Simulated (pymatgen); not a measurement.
# Solving a cubic structure from its powder pattern

A compound of lithium and fluorine in the ratio 1 : 1, with a density of 2.64 g/cm³, gives this powder pattern with Cu Kα₁ radiation (1.5406 Å). What is its structure?

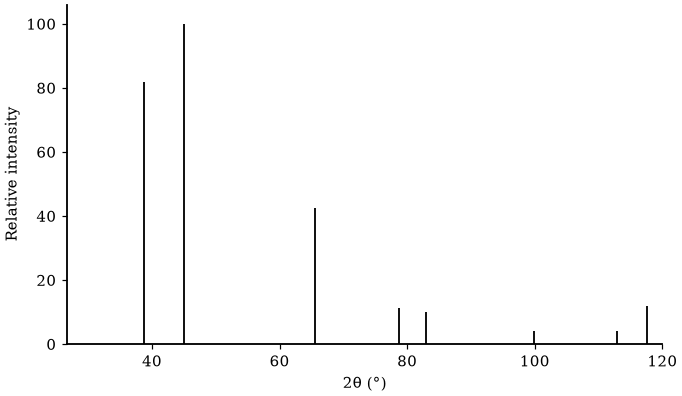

## Solution

1. With Cu Kα₁ radiation (1.5406 Å) the first seven lines stand at 2θ = 38.69°, 44.97°, 65.49°, 78.73°, 82.97°, 99.80° and 112.93°. Their sin² θ stand to each other as 3, 4, 8, 11, 12, 16 and 19, sums of three squares. Only lines with all indices odd or all even occur, so the lattice is face-centred cubic, with a = 4.028 Å.
2. A formula unit weighs 25.9 g/mol. With the density of 2.64 g/cm³ the cell holds ρa³N_A/M = 4.00 of them, so four.
3. Four lithium atoms on a face-centred lattice leave two likely places for the four fluorine atoms: halfway along the edges (rock salt) or at a quarter of the cell's diagonals (zinc blende). In rock salt the two kinds scatter in phase for (200) and in opposite phase for (111); in zinc blende it is (200) that they weaken. Counting electrons, (200) should have about 2.1 times the intensity of (111) in rock salt and 0.21 times in zinc blende. The pattern shows 1.2, so it is rock salt.

LiF has the rock salt structure, space group Fm3̄m, a = 4.028 Å. Each atom has six neighbours of the other kind at a/2 = 2.01 Å. (The pattern is a simulation.)

The run (pymatgen, X-ray powder pattern, LiF) took 2.6 s on 1 thread of Arm Neoverse N1, shared host.
